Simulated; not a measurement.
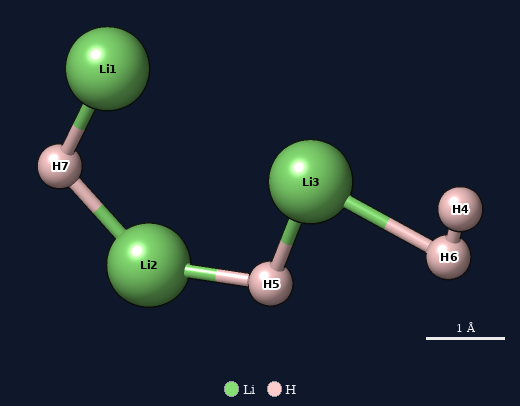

Fig. 1: The structure as given in the input (ball-and-stick view, seen at a tilt; atoms are numbered from 1 in the order of the input). Sticks mark near contacts.

# Run report: Li3H4 (charge +1), single-point calculation

- system: Li3H4, charge +1, multiplicity 3
- method: UKS PBE0-D4/def2-TZVP

The geometry comes from this level: r2SCAN-D4/def2-TZVP.

## The input
```yaml
crystal:
  periodic: [false, false, false]
  atoms:
    - {symbol: Li, position_ang: [1.260610, 0.584894, -2.208913]}
    - {symbol: Li, position_ang: [-0.440065, 1.870916, -0.385566]}
    - {symbol: Li, position_ang: [0.163849, -0.845746, 0.237288]}
    - {symbol: H, position_ang: [-0.180166, -2.402280, 1.607877]}
    - {symbol: H, position_ang: [-0.682135, 0.566588, 0.702275]}
    - {symbol: H, position_ang: [-0.575124, -1.825995, 1.885458]}
    - {symbol: H, position_ang: [0.453040, 2.051614, -1.838408]}
basis:
  gaussian: {orbitals: def2-TZVP}
total_charge: 1
magnetization: {spin_polarized: true, initial_magnetization: 2}
hamiltonian: {xc: pbe0, dispersion: d4}
scf: {omitted_lower_state_checks: [starts]}
output: {orbitals: {seedname: orbitals}}
```

Launch command:
```bash
dft run in.yaml --threads 4 --pin off --events-out ev --progress --plain --max-ram 3916MiB
```

## The program's output
```
Functional definition: PBE0
  name "PBE0"
  cite "Adamo & Barone, J. Chem. Phys. 110, 6158 (1999) doi:10.1063/1.478522"
  cite "Perdew, Burke & Ernzerhof, Phys. Rev. Lett. 77, 3865 (1996) doi:10.1103/PhysRevLett.77.3865"
  parent pbe
  parameter a = 0.25
  parameter kappa = 0.804
  parameter beta = 0.06672455060314922
  exchange = (1 - a)*pbe_x(kappa = kappa, mu = beta*pi^2/3) + a*exact_x
  correlation = pbe_c(beta = beta)
these checks for a lower state are left out or cut short: starts
563 factors; their error is unknown
mean field evaluation 1: about -665.9756 eV, gradient 1.1e1 eV
mean field evaluation 2: about -665.1378 eV, gradient 1.3e1 eV
mean field evaluation 4: about -667.5092 eV, gradient 1.7e0 eV
mean field evaluation 8: about -667.5426 eV, gradient 1.5e-1 eV
mean field evaluation 16: about -667.5399 eV, gradient 2.9e-5 eV
mean field -667.53993872 eV, -24.5316402730 hartree, gradient 2.9e-5 eV, S^2 2.012481; 0 other end points of the search recorded, 0 dependent functions left out
reference -667.53999331 eV, -24.5316422794 hartree; 7, 5 occupied and 59, 61 virtual orbitals, 563 factors
Total energy: -667.57425299 eV, -24.5329012992 hartree
Checks for a lower state left out: starts
```

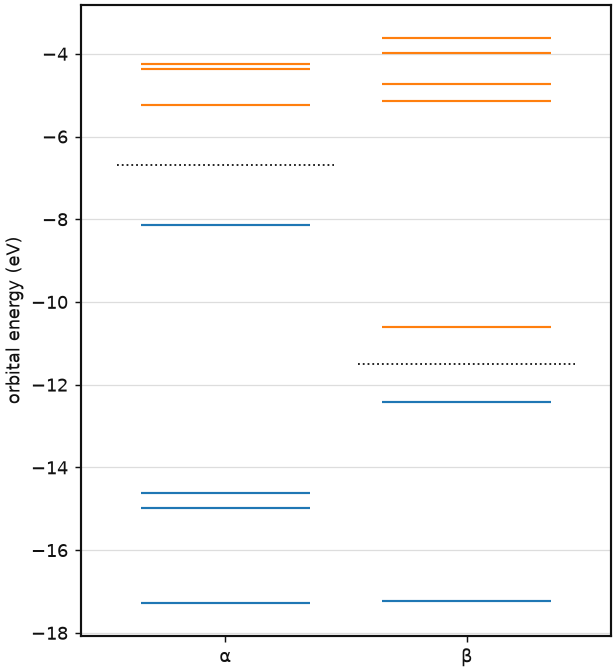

Fig. 2: Orbital energies near the frontier for α and β spins; the dotted line parts filled from empty levels, and levels within 0.02 eV of each other stand side by side. α: highest filled −8.13 eV, lowest empty −5.25 eV, 2.88 eV apart; β: highest filled −12.41 eV, lowest empty −10.60 eV, 1.81 eV apart.

## Summary

- outcome: converged
- total energy: −667.5743 eV
- mean-field energy: −667.5400 eV
- dispersion energy: −0.0343 eV
- ⟨S²⟩: 2.012
- SCF solution under orbital rotations: stable
- HOMO (either spin): −8.13 eV
- LUMO (either spin): −10.60 eV
- hardware: 4 threads of Arm Neoverse V2, 23 GiB of memory available, shared host
- peak memory: 0.12 GiB

Run time: the PBE0-D4/def2-TZVP single point behind this (7 atoms in its input) needed 0.5 s of wall time on 4 threads of Arm Neoverse V2. The machine was shared with other jobs. The program was a development build.
